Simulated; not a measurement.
**Optical spectrum of Ti, level by level**

Aim: to see which settings the spectrum of Ti depends on, and what each costs.

Program: an electronic-structure code. Level of theory: DFT, PBE, plane-wave PAW, default files, scalar-relativistic, independent-particle optical response without local fields. Results are calculated unless marked as measured.

## (1) The starting structure

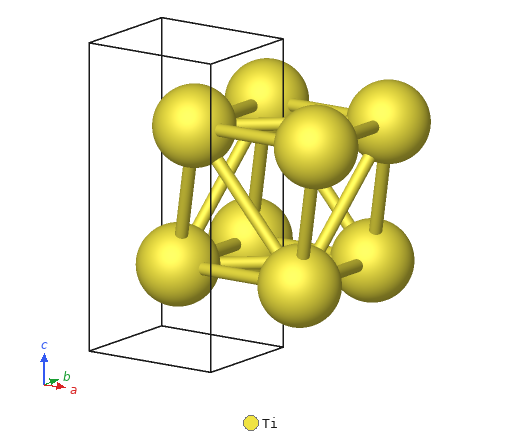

Start, viewed slightly off an axis; titanium yellow. 2×2×1 cells are drawn.

## (2) Spectrum

The spectrum is a sum over vertical transitions between filled and empty bands at the fixed density, so many empty bands are needed.

input.yaml reads:

```yaml
crystal:
  lattice:
    - [2.95, 0.0, 0.0]
    - [-1.475, 2.5547749412, 0.0]
    - [0.0, 0.0, 4.68]
  atoms:
    - { symbol: Ti, position: [0.6666666667, 0.3333333333, 0.75] }
    - { symbol: Ti, position: [0.3333333333, 0.6666666667, 0.25] }
kpoints:
  mp_grid: { grid: [11, 11, 6] }
scf:
  occupations: { method: fermi_dirac, width: 0.05 }
hamiltonian:
  xc: pbe
  pseudopotentials: { kind: paw }
output:
  optics:
    e_range: [0, 20]
    de: 0.05
    sigma: 0.15
    drude_damping: 0.1
    nscf_kmesh: { grid: [15, 15, 7] }
    bands: { spectra_wanted_up_to: 20 }
```

On the command line:

```console
$ dft run input.yaml --threads 4 --pin off --max-ram 8192MiB --backend cpu --events-out ev --progress --plain --runs-dir out
```

Numbers of over 12 decimals in the logs are rounded to 6 here.

The program printed:

```text
[...]
Crystal: 2 atoms, lattice volume = 35.271 Å³
Basis set: ecut = 420 eV, 687 PW (Γ)
Bands: 16, of which v1, the nominal top of the filled ones, is band 12 counted from 1 (11 counted from 0)
[...]
Space group: P63/mmc (ITA 194), of the structure as read, at distance tolerance 3.3e-5 Å
k-points: 64 of 726
[...]
SCF 1 converged in 7 iterations: F = -4999.338293 eV  dr2 = 3.90e-13
[...]
SCF converged after 7 iterations
Free energy (F): -4999.338293 eV
[...]
Fermi energy:    13.146338 eV
[...]
(head of the table of spectra)
# intraband_term = drude
# n_periodic_directions = 3
# eps1_interband_at_0(xx yy zz xy xz yz) = 95.648520 95.648520 116.996041 -0.000000 -0.000000 0.000000
# eps1_interband_at_0_completed(xx yy zz) = 95.695425 95.695425 117.042508
# k_sum = mesh_cells
# eps2_relative_error = 0.0048
# drude_weight_relative_error = 0.0114
# eps1_interband_at_0_relative_error = 0.0159
# f_sum_interband_n_eff(xx yy zz) = 14.684788 14.684788 14.689932
# f_sum_interband_n_eff_momentum_only(xx yy zz) = 10.214179 10.214179 10.162453
# fermi_ev = 13.146642
# fermi_mp_grid = 15 15 7
# fermi_mp_shift = 0 0 0
# occupation_method = fermi_dirac
# smearing_width_ev = 5e-2
# drude_damping_ev = 1e-1
# drude_plasma_energy_squared_ev2(xx yy zz xy xz yz) = 14.158077 14.158077 14.621915 -0.000000 0.000000 0.000000
# drude_plasma_energy_ev(xx yy zz) = 3.762722 3.762722 3.823861
# f_sum_intraband_n_eff(xx yy zz) = 0.362168 0.362168 0.374033
# f_sum_n_eff(xx yy zz) = 15.046957 15.046957 15.063965 of n_electrons = 24.000000
```

Elapsed: 21 s, on 4 threads of Intel Xeon Platinum 8488C (Sapphire Rapids), shared host; peak memory 1.1 GiB.

This step gave:

- main peak of the optical conductivity above 1 eV, first axis: 1.825 eV
- centre of weight of the strongest loss peak in the window: 16.84 eV
- Drude plasma energy, first axis: 3.763 eV
- bands summed: 36
- spectra valid up to: 25.28 eV
- program's estimate of the k-sum error in Im epsilon: 0.48 %
- electrons in the f-sum: 15.05

The Im ε has structure finer than the step of the table below, so its rows give means over 1 eV, whole bins alone (the curve runs from 0.3 to 20 eV). Peaks (eV: height): E ∥ x or y 0.8: 45.3, 6.5: 7.61; E ∥ z 0.6: 119, 1.4: 60.4.

The Im ε by photon energy; means over each step:

```csv
photon energy (eV),E ∥ x or y,E ∥ z
1,39.8,65.7
2,31.5,25.3
3,16.7,18.4
4,13.1,12.7
5,3.37,3.84
6,3.50,4.42
7,4.16,2.71
8,1.29,1.07
9,1.86,2.27
10,2.85,1.98
11,2.19,2.25
12,1.34,1.19
13,1.07,0.660
14,0.855,0.789
15,0.661,0.710
16,0.513,0.615
17,0.376,0.360
18,0.309,0.294
19,0.268,0.210
```

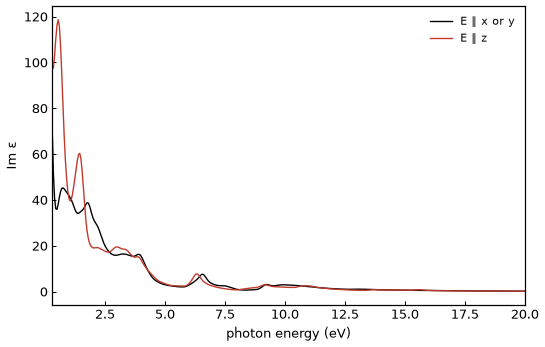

Im ε against photon energy.

## (3) Functional LDA

The cell stays as it is, so only the potential changes with the functional.

This step: DFT, LDA, plane-wave PAW, default files, scalar-relativistic, independent-particle optical response without local fields.

input.yaml, as its differences from that of step 2:

```diff
@@ -13,3 +13,3 @@
 hamiltonian:
-  xc: pbe
+  xc: lda
   pseudopotentials: { kind: paw }
```

The program printed:

```text
[...]
Crystal: 2 atoms, lattice volume = 35.271 Å³
Basis set: ecut = 420 eV, 687 PW (Γ)
Bands: 16, of which v1, the nominal top of the filled ones, is band 12 counted from 1 (11 counted from 0)
[...]
k-points: 64 of 726
[...]
SCF 1 converged in 7 iterations: F = -4900.509176 eV  dr2 = 4.34e-13
[...]
SCF converged after 7 iterations
Free energy (F): -4900.509176 eV
[...]
Fermi energy:    12.829542 eV
[...]
(head of the table of spectra)
# intraband_term = drude
# n_periodic_directions = 3
[...]
# eps1_interband_at_0_completed(xx yy zz) = 104.431987 104.431987 124.708197
# k_sum = mesh_cells
# eps2_relative_error = 0.0008
# drude_weight_relative_error = 0.0025
# eps1_interband_at_0_relative_error = 0.0037
# f_sum_interband_n_eff(xx yy zz) = 14.639353 14.639353 14.651225
# f_sum_interband_n_eff_momentum_only(xx yy zz) = 10.243990 10.243990 10.198773
# fermi_ev = 12.827830
# fermi_mp_grid = 15 15 7
# fermi_mp_shift = 0 0 0
# occupation_method = fermi_dirac
# smearing_width_ev = 5e-2
# drude_damping_ev = 1e-1
[...]
# drude_plasma_energy_ev(xx yy zz) = 3.787420 3.787420 3.804375
# f_sum_intraband_n_eff(xx yy zz) = 0.366938 0.366938 0.370231
# f_sum_n_eff(xx yy zz) = 15.006292 15.006292 15.021455 of n_electrons = 24.000000
```

It took 39 s on 4 threads; peak memory 1.1 GiB; 2.5 min of CPU time.

Numbers from this step:

| Quantity | Value |
| --- | --- |
| main peak of the optical conductivity above 1 eV, first axis | 1.791 eV |
| centre of weight of the strongest loss peak in the window | 16.77 eV |
| Drude plasma energy, first axis | 3.787 eV |
| spectra valid up to | 25.22 eV |
| program's estimate of the k-sum error in Im epsilon | 0.08 % |
| electrons in the f-sum | 15.01 |

The Im ε, E ∥ x or y has structure finer than the step of the table below, so its rows give means over 2 eV, whole bins alone (the curve runs from 0.3 to 20 eV). Peaks (eV: height): base run 0.8: 45.3, 6.5: 7.61; functional LDA 0.7: 50.1.

The runs together, line E ∥ x or y. Im ε, E ∥ x or y against photon energy; means over each step:

| photon energy (eV) | base run | functional LDA |
| --- | --- | --- |
| 2 | 29.3 | 29.9 |
| 4 | 11.6 | 11.5 |
| 6 | 3.78 | 3.75 |
| 8 | 1.58 | 1.53 |
| 10 | 2.71 | 2.66 |
| 12 | 1.42 | 1.36 |
| 14 | 0.871 | 0.871 |
| 16 | 0.512 | 0.513 |
| 18 | 0.311 | 0.312 |

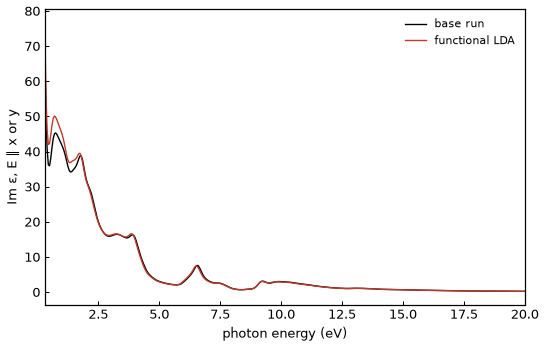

Im ε, E ∥ x or y, plotted against photon energy.

The conductivity's main peak above 1 eV goes from 1.83 to 1.79 eV, the Drude plasma energy along the first axis goes from 3.76 to 3.79 eV and the centre of weight of the strongest loss peak stays at 16.8 eV, at 1.8 times the base run's time.

## (4) Functional r2SCAN

r2SCAN is a meta-GGA; through the kinetic-energy density it tends to open gaps somewhat over a GGA.

This step: DFT, r2SCAN, plane-wave PAW, default files, scalar-relativistic, independent-particle optical response without local fields.

input.yaml, as its differences from that of step 3:

```diff
@@ -13,3 +13,3 @@
 hamiltonian:
-  xc: lda
+  xc: r2scan
   pseudopotentials: { kind: paw }
```

The program printed:

```text
[...]
Crystal: 2 atoms, lattice volume = 35.271 Å³
Basis set: ecut = 500 eV, 929 PW (Γ), exchange–correlation on 96×96×144 points (64 copies of the dense FFT grid, shifted against one another)
Bands: 16, of which v1, the nominal top of the filled ones, is band 12 counted from 1 (11 counted from 0)
[...]
k-points: 64 of 726
[...]
SCF 1 converged in 8 iterations: F = -5008.741070 eV  dr2 = 2.10e-12
[...]
SCF converged after 8 iterations
Free energy (F): -5008.741070 eV
[...]
Fermi energy:    13.172705 eV
[...]
(head of the table of spectra)
# intraband_term = drude
# n_periodic_directions = 3
[...]
# eps1_interband_at_0_completed(xx yy zz) = 76.237601 76.237601 96.028749
# k_sum = mesh_cells
# eps2_relative_error = 0.0054
# drude_weight_relative_error = 0.0063
# eps1_interband_at_0_relative_error = 0.0192
# f_sum_interband_n_eff(xx yy zz) = 15.431207 15.431207 15.414755
# f_sum_interband_n_eff_momentum_only(xx yy zz) = 9.793133 9.793133 9.731917
# fermi_ev = 13.175930
# fermi_mp_grid = 15 15 7
# fermi_mp_shift = 0 0 0
# occupation_method = fermi_dirac
# smearing_width_ev = 5e-2
# drude_damping_ev = 1e-1
[...]
# drude_plasma_energy_ev(xx yy zz) = 3.792701 3.792701 3.969040
# f_sum_intraband_n_eff(xx yy zz) = 0.367962 0.367962 0.402974
# f_sum_n_eff(xx yy zz) = 15.799169 15.799169 15.817728 of n_electrons = 24.000000
```

It took 31 s on 4 threads; peak memory 1.3 GiB; 1.9 min of CPU time.

Read-outs, printed or worked out from the files:

| Property | Result |
| --- | --- |
| main peak of the optical conductivity above 1 eV, first axis | 1.995 eV |
| Drude plasma energy, first axis | 3.793 eV |
| spectra valid up to | 26.82 eV |
| program's estimate of the k-sum error in Im epsilon | 0.54 % |
| electrons in the f-sum | 15.80 |

The Im ε, E ∥ x or y has structure finer than the step of the table below, so its rows give means over 1 eV, whole bins alone (the curve runs from 0.3 to 20 eV). Peaks (eV: height): base run 0.8: 45.3, 6.5: 7.61; functional r2SCAN 0.8: 34.5, 1.9: 35.5, 7.0: 7.53.

The runs together, line E ∥ x or y. The Im ε, E ∥ x or y by photon energy; means over each step:

```csv
photon energy (eV),base run,functional r2SCAN
1,39.8,30.9
2,31.5,30.3
3,16.7,16.8
4,13.1,14.3
5,3.37,5.01
6,3.50,2.36
7,4.16,5.17
8,1.29,2.07
9,1.86,0.921
10,2.85,2.68
11,2.19,2.78
12,1.34,1.85
13,1.07,1.17
14,0.855,1.01
15,0.661,0.743
16,0.513,0.603
17,0.376,0.465
18,0.309,0.349
19,0.268,0.294
```

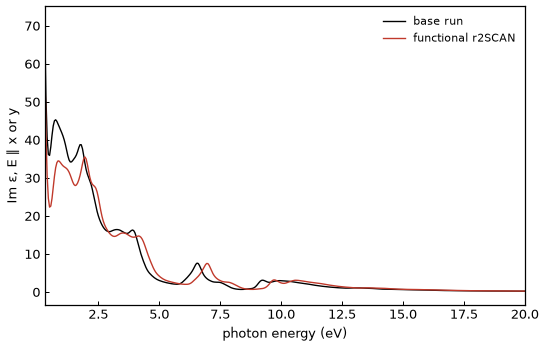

Im ε, E ∥ x or y, plotted against photon energy.

The conductivity's main peak above 1 eV goes from 1.83 to 1.99 eV and the Drude plasma energy along the first axis goes from 3.76 to 3.79 eV, at 1.4 times the base run's time.

## (5) Cost and result

Times are for 4 threads of Intel Xeon Platinum 8488C (Sapphire Rapids), shared host. The runs compared:

```
no.                run  main peak of the optical conductivity above 1 eV, first axis (eV)  Drude plasma energy, first axis (eV)  time  memory (GiB)
  1           spectrum                                                              1.825                                 3.763  21 s           1.1
  2     functional LDA                                                              1.791                                 3.787  39 s           1.1
  3  functional r2SCAN                                                              1.995                                 3.793  31 s           1.3
```

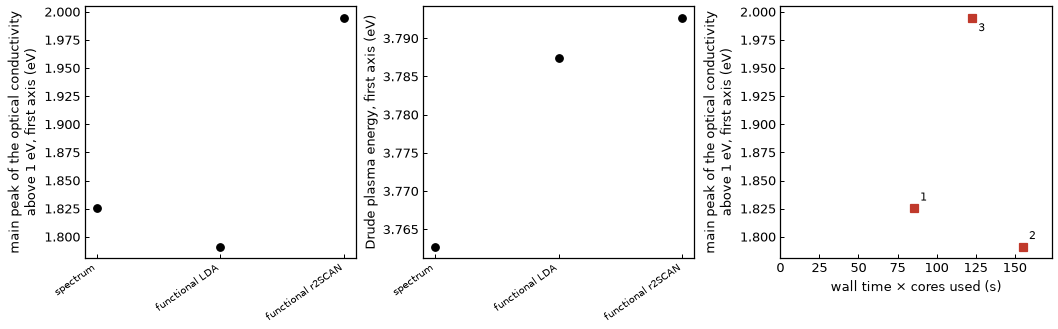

The series as plots; the last panel sets the first result against cost, with the runs numbered as in the table.

## (6) Outcome

| Property | Result |
| --- | --- |
| main peak of the optical conductivity above 1 eV, first axis | 1.83 eV |
| Drude plasma energy, first axis | 3.76 eV |
| centre of weight of the strongest loss peak in the window, first axis | 16.8 eV |

In words: The Drude plasma energy along the first axis changes by under 1 % in “functional r2SCAN” and “functional LDA”. Along x the bare Drude plasma energy is 3.8 eV; Re ε first rises through zero at 0.50 eV, far lower, because interband transitions screen the carriers. Im ε is 36 there, so the loss peak at that energy is weak. In the base run ε includes the program's bounded estimate of what the bands above those summed add. The carriers' damping of 0.1 eV is typed, not computed; at 0.8 eV the carriers give 6 % of Im ε along the first axis; the rest comes from the sum over bands, which at low energy also holds close bands and the noise of the mesh. The Fermi-Dirac width of 0.05 eV acts as an electron temperature of 580 K in the carriers' term.

[Logs are printed without paths, hosts, clocks, repeated set-up lines and the standing remarks that a program may print on its own settings, such as how far it seeks lower states.]

[Hosts, paths, dates, database ids (printed as entryN), source tags and the programs' standing remarks are cut or masked in the printed files.]
